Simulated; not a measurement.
Single-point calculation, with input and output: Ta$_{4}$O

The run: single-point calculation of Ta$_{4}$O (P4/mmm, 5 atoms in the cell). Method and program: DFT PBEsol, scalar-relativistic, plane waves, PAW, no spin polarisation.

The structure derives from a Materials Project entry. Figures and captions count atoms from 1; the log counts them from 0 in places.

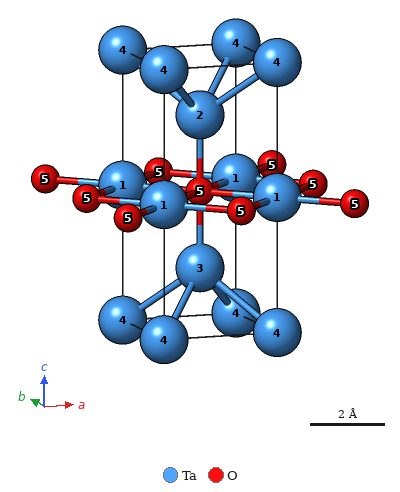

Figure 1. The structure as given in the input (ball-and-stick view of the cell of the calculation, seen slightly off an axis; bonded neighbours outside the cell are drawn too; atoms are numbered from 1 in the order of the input). An atom can appear more than once, as a periodic image. Near neighbours in the periodic cell (some may lie outside the picture): Ta has 4 O at 2.30 Å; Ta has 1 O at 2.10 Å and 4 Ta at 2.81 Å; Ta has 8 Ta at 2.81 Å; O has 6 Ta at 2.10 to 2.30 Å.

Key numbers

- outcome: converged
- space group (tolerance 0.01 Å): P4/mmm (123)
- electrons treated: 58
- free energy: −39787.3532 eV
- Fermi energy: 18.617 eV
- gap on the k-point mesh: none (metallic)
- pressure: −8.04 GPa
- largest force (length of the vector): 0.182 eV/Å
- hardware: 2 threads of AMD EPYC (Zen 5), 32 GiB of memory available, shared host
- wall time: 0.81 s (CPU time 1.5 s)
- peak memory: 0.44 GiB

Remarks

Spin–orbit coupling is left out, which matters for Ta. The cell is under a tension of 8.0 GPa at this level, so it is not at its equilibrium volume.

Input file
```yaml
crystal:
  lattice:
    - [3.257497, 0.0, 0.0]
    - [0.0, 3.257497, 0.0]
    - [0.0, 0.0, 7.409341]
  atoms:
    - { symbol: Ta, position: [0.0, 0.0, 0.5] }
    - { symbol: Ta, position: [0.5, 0.5, 0.783158] }
    - { symbol: Ta, position: [0.5, 0.5, 0.216842] }
    - { symbol: Ta, position: [0.0, 0.0, 0.0] }
    - { symbol: O, position: [0.5, 0.5, 0.5] }
basis:
  ecutwfc: 420
kpoints:
  mp_grid: { grid: [6, 6, 4] }
hamiltonian:
  xc: pbesol
scf:
  occupations: { method: gaussian, width: 0.1 }
output:
  forces: true
  stress: true
  eigenvalues: true
```

Run as:
```bash
dft run input.yaml --threads 2 --pin off --max-ram 5120MiB --backend cpu --events-out ev --progress --plain --runs-dir out
```

Log
```
Engine: dft, x86_64-unknown-linux-gnu
Pseudopotentials: kind: paw
Pseudopotential: Ta, paw, valence charge 13, recommended cutoff 420 eV (normal), Ta.paw
Pseudopotential: O, paw, valence charge 6, recommended cutoff 420 eV (normal), O.paw
Functional definition: PBEsol
  exchange = pbesol_x
  correlation = pbesol_c
Crystal: 5 atoms, lattice volume = 78.623 Å³
Basis set: ecut = 420 eV, 1569 PW (Γ), exchange–correlation on 48×48×100 points (8 copies of the dense FFT grid, shifted against one another)
Bands: 35, of which v1, the nominal top of the filled ones, is band 29 counted from 1 (28 counted from 0)
Symmetry: 16 space group operations
Space group: P4/mmm (ITA 123), of the structure as read, at distance tolerance 4.3e-5 Å
k-points: 30 of 144
Non-local potential: Ta, projectors of the file, l = 0: 3, l = 1: 2, l = 2: 2, l = 3: 1
Non-local potential: O, projectors of the file, l = 0: 2, l = 1: 2, l = 2: 1
PAW form: soft (Blöchl's): semilocal exchange-correlation on the pseudo side does not see the compensation charge
PAW frozen core: Ta, regenerated for the run's functional, and the local potential with it (the file was generated under x = pbe(κ = 0.804, μ = 0.2195149727645171), c = pbe(β = 0.06672455060314922))
PAW frozen core: O, regenerated for the run's functional, and the local potential with it (the file was generated under x = pbe(κ = 0.804, μ = 0.2195149727645171), c = pbe(β = 0.06672455060314922))
PAW one-centre angular grid: Ta, 590 points (default); XC on 64 Gauss nodes
PAW one-centre angular grid: O, 110 points (default); XC on 64 Gauss nodes
Initial density: superposition of atomic densities (neutral atoms: chi_scale 0, normalization atom), corrected by the library's trained network
Initial wavefunctions: pseudopotential atomic-orbital guess
Functional: x = pbesol(κ = 0.804, μ = 0.12345679012345678), c = pbesol(β = 0.046)
SCF iter   1: F=—  HF=-39787.405956 eV  |F-HF|=—  |Δ(HF+E_count)|=         —  Δρ=1.56e-2  dr2=4.27e-1  ethr=1.77e-3  ⟨swp⟩=4.4  Hψ=4112  notcnv=0
preconditioner: auto → Kerker (q_TF=auto, 2.593 Å⁻¹)  [metal: Δε(μ)=0.026 eV  Ē_g=5.438 eV  σ=0.100 eV  W_gap=0.15  n_scr=26 (ndim 8)  ℏωp=20.5 eV  f_vac=0.000  D(μ)=3.73/eV (n_scr^D=38)]
SCF iter   2: F=—  HF=-39787.366080 eV  |F-HF|=—  |Δ(HF+E_count)|=   3.99e-2  Δρ=5.63e-3  dr2=1.10e-1  ethr=7.36e-4  ⟨swp⟩=1.9  Hψ=1443  notcnv=0  defer=6
SCF iter   3: F=—  HF=-39787.354734 eV  |F-HF|=—  |Δ(HF+E_count)|=   1.13e-2  Δρ=1.67e-3  dr2=9.25e-3  ethr=1.90e-4  ⟨swp⟩=1.3  Hψ=1047  notcnv=0  defer=6
SCF iter   4: F=—  HF=-39787.353313 eV  |F-HF|=—  |Δ(HF+E_count)|=   1.42e-3  Δρ=4.05e-4  dr2=1.17e-4  ethr=1.59e-5  ⟨swp⟩=2.0  Hψ=1281  notcnv=0  defer=6
SCF iter   5: F=—  HF=-39787.353292 eV  |F-HF|=—  |Δ(HF+E_count)|=   2.09e-5  Δρ=6.18e-5  dr2=4.04e-6  ethr=2.02e-7  ⟨swp⟩=2.0  Hψ=1397  notcnv=0  defer=6
SCF iter   6: F=—  HF=-39787.353164 eV  |F-HF|=—  |Δ(HF+E_count)|=   1.28e-4  Δρ=1.10e-5  dr2=6.01e-8  ethr=1.72e-10  ⟨swp⟩=8.6  Hψ=5326  notcnv=0
SCF iter   7: F=-39787.353164 eV  HF=-39787.353164 eV  |F-HF|=9.75e-10  |Δ(HF+E_count)|=   4.56e-9  Δρ=1.89e-6  dr2=2.55e-9  ethr=1.04e-10  ⟨swp⟩=2.3  Hψ=3349  notcnv=0
SCF 1 converged in 7 iterations: F = -39787.353164 eV  dr2 = 2.55e-9
  greatest PAW one-centre occupation: 1.000 electrons in one spin orbital (limit 2), on the Ta atom at site 3 (counted from 0), in its partial waves of l = 0
```

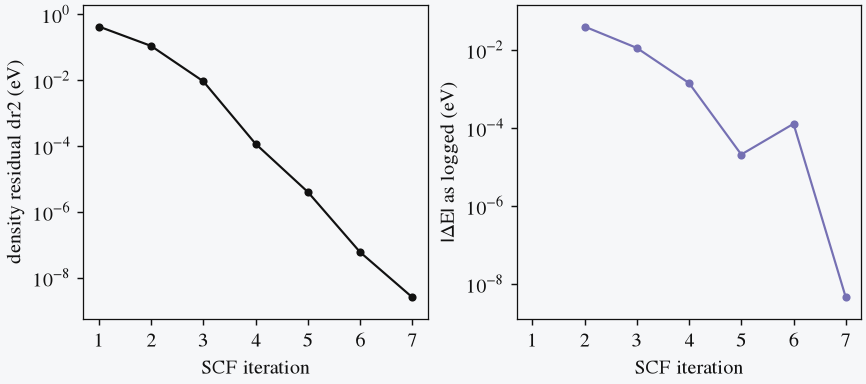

Figure 2. Convergence of the self-consistent field: density residual dr2 and size of the energy change against the SCF iteration. The residual falls at every step.

```
SCF converged after 7 iterations
Free energy (F): -39787.353164 eV
Harris-Foulkes:  -39787.353164 eV  (|F-HF|=9.75e-10)
Internal energy: -39787.340882 eV  (E = F + TS)
E sigma→0 (E₀):  -39787.347023 eV
Entropy (-TS):   -0.012283 eV (-2.457 meV/atom)
Fermi energy:    18.616872 eV
--- Per-component energies (eV) ---
  E_band       = -423.264214
  E_kinetic    = 1638.621847
  E_local      = -2529.241059  (includes V_loc(G=0)·N_el)
  E_nonlocal   = 117.033601
  E_hartree    = 877.076440
  E_xc         = -939.909016
  E_vxc        = -907.666599  (∫ρ·V_xc dr)
  E_paw        = -33242.283494  (= ΣΔE_a)
  E_vpaw       = -496.167832  (= ΣTr[D̂ρ^β])
  E_aug_tail   = 0.003075  (compensation charges beyond the density's cutoff)
  E_ewald      = -5709.532150
  E_core_change = 0.889874  (= ΣΔE_core)
  E_smearing   = -0.012283  (= −TS)
  E_closure    = -0.000000  (closes the sum)
  Σ components = -39787.353164   (vs F -39787.353164, Δ=0.00e0)
--- Forces (eV/Å), atoms counted from 1 ---
  atom   1  Ta     0.00000000     0.00000000     0.00000000
  atom   2  Ta     0.00000000     0.00000000    -0.18194597
  atom   3  Ta     0.00000000     0.00000000     0.18194597
  atom   4  Ta     0.00000000     0.00000000     0.00000000
  atom   5  O      0.00000000     0.00000000     0.00000000
  max |Σ_I F_I| component: 4.73e-30 eV/Å
--- Stress (GPa, compression-positive) ---
       -7.921478       0.000000       0.000000
        0.000000      -7.921478       0.000000
        0.000000       0.000000      -8.291671
  P = ⅓ Tr σ = -8.0449 GPa (-80.449 kbar)
--- Band table (eV; the first three rows and the last of 30) ---
  k-point 0: bands = ["-50.2391", "-49.1543", "-49.1391", "-48.3885", "-16.7959", "-16.7959", "-16.5123", "-15.9726", "-15.8515", "-15.6567", "-15.6567", "-15.5204", "-15.5204", "-14.9630", "-14.6836", "-14.6836", "-3.3875", "10.3863", "11.1592", "11.7782", "11.7782", "14.2383", "14.3772", "14.4236", "16.0108", "17.0200", "18.1488", "18.1488", "18.4054", "19.1114", "19.6168", "19.6168", "19.8855", "20.2290", "20.2587"]
  k-point 1: bands = ["-50.2391", "-49.1545", "-49.1389", "-48.3885", "-16.7957", "-16.7957", "-16.5169", "-15.9649", "-15.8468", "-15.6610", "-15.6610", "-15.5160", "-15.5160", "-14.9724", "-14.6840", "-14.6840", "-3.3786", "10.0243", "11.6796", "11.7803", "11.7803", "13.6070", "14.5123", "14.8319", "15.5207", "17.5708", "18.1175", "18.1175", "18.6253", "19.2133", "19.3737", "19.3737", "19.9628", "20.1971", "20.7187"]
  k-point 2: bands = ["-50.2391", "-49.1547", "-49.1387", "-48.3885", "-16.7955", "-16.7955", "-16.5213", "-15.9578", "-15.8414", "-15.6650", "-15.6650", "-15.5118", "-15.5118", "-14.9820", "-14.6843", "-14.6843", "-3.3697", "9.7951", "11.7826", "11.7826", "12.3298", "12.8913", "14.8712", "14.9499", "15.0965", "18.0352", "18.0842", "18.0842", "18.7782", "19.2469", "19.2469", "19.4311", "19.6225", "20.3791", "20.6757"]
  k-point 29: bands = ["-50.2189", "-49.1263", "-49.1208", "-48.3800", "-17.0334", "-17.0334", "-16.3983", "-15.9871", "-15.9871", "-15.8715", "-15.7913", "-15.7128", "-15.7128", "-15.0630", "-14.7884", "-14.7884", "-3.1356", "10.5504", "10.8271", "10.8271", "14.8550", "15.2975", "15.3620", "15.3620", "15.8585", "16.8729", "16.8729", "18.6176", "18.6176", "20.2957", "20.5202", "20.5202", "21.5059", "21.8914", "22.9575"]
```

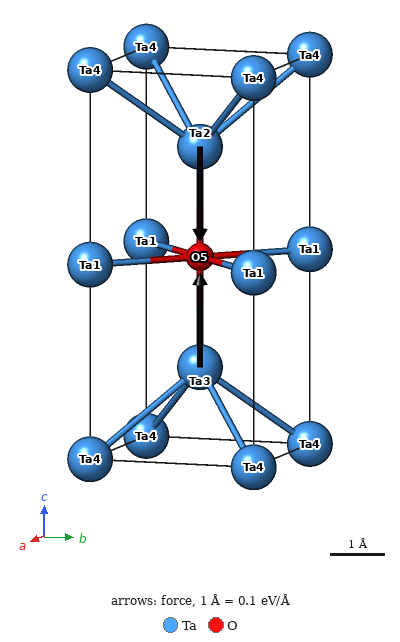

Figure 3. Forces on the atoms as black arrows (ball-and-stick view of the cell of the calculation, seen slightly off an axis; atoms are numbered from 1 in the order of the input). The largest act on Ta2, Ta3 (0.18 eV/Å). The geometry is not a stationary point of this energy.

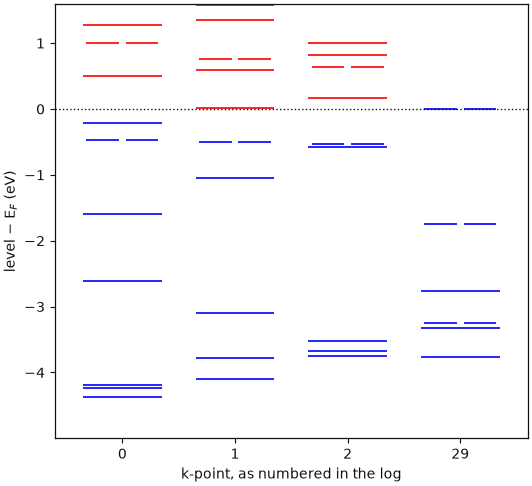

Figure 4. Kohn–Sham levels near the Fermi level (dotted) at the few k-points that the log prints; levels within 0.02 eV of each other stand side by side. The system is metallic on the full mesh.
